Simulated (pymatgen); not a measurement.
# Which form of VCl₂O?

VCl₂O is shown here in two structures: orthorhombic Immm with a = 3.518 Å, b = 3.642 Å and c = 13.089 Å, and orthorhombic Imm2 with a = 3.503 Å, b = 13.173 Å and c = 3.740 Å; both cells were computed by DFT. Both are simulations from the crystal structure: Cu Kα radiation (1.5418 Å), from 5° to 65°, kinematic theory, a B factor of 0.4 Å². Lines under 1 % of the strongest are left out.

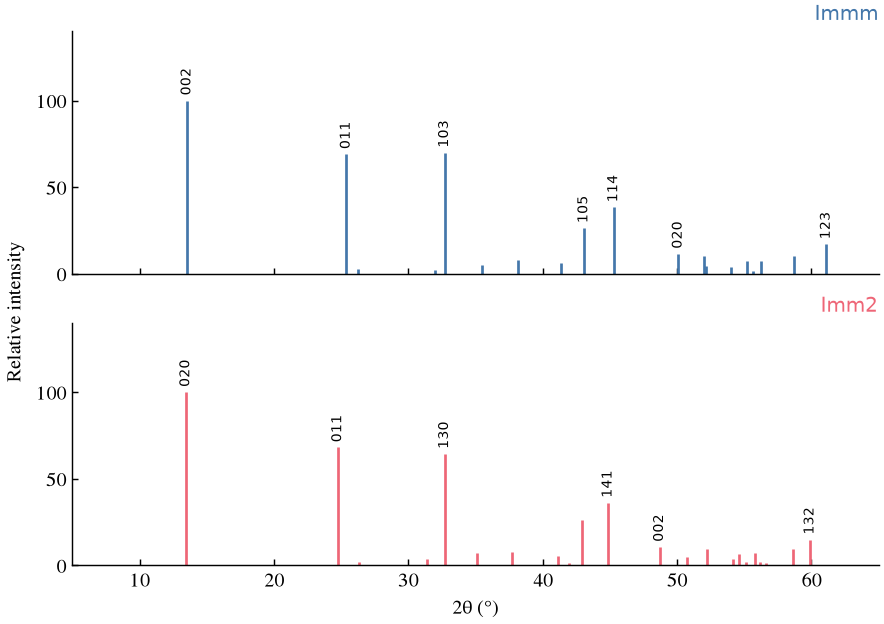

A line at 25.38° (69 %) points to Immm: Imm2 has none within 0.6° of it. A line at 24.75° (68 %) points to Imm2: Immm has none within 0.6° of it. The Immm form takes 21.0 Å³ an atom, the Imm2 form 21.6 Å³. The simulation doesn't tell which of the two is stable.

Run times and hardware (pymatgen, X-ray powder pattern, VCl2O): 2 runs, 2.5 to 2.6 s each, on 1 thread of Intel Xeon 6975P-C (Granite Rapids), shared host.
